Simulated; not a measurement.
# Relaxation around an H vacancy in BaH₂

An H vacancy in BaH₂, a crystal with space group Pnma: charge state +1, in a supercell of 47 atoms. The atoms were relaxed with r²SCAN.

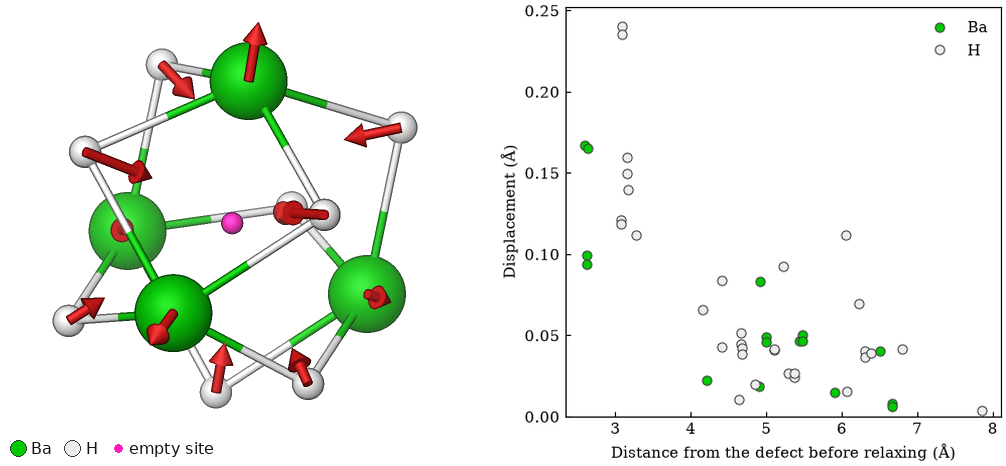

Left: the surroundings of the defect before relaxing, with arrows 6 times as long as the displacements. Right: how far each atom moves.

The nearest neighbours of the empty site are four Ba. Their distance from it grows from 2.61 to 2.74 Å on average. Two H from farther out come as near as that, 2.84–2.85 Å away. The largest displacement is 0.24 Å; beyond 4.2 Å, half the shortest distance between a defect and its periodic image, no atom moves by more than 0.12 Å.

Cost of the run (relaxation of atoms, r2SCAN, Ba16H31, 47 atoms, charge +1, k-mesh 1×1×1, cutoff 500 eV): 41 s of wall time on 4 threads of Arm Neoverse V2, shared host.
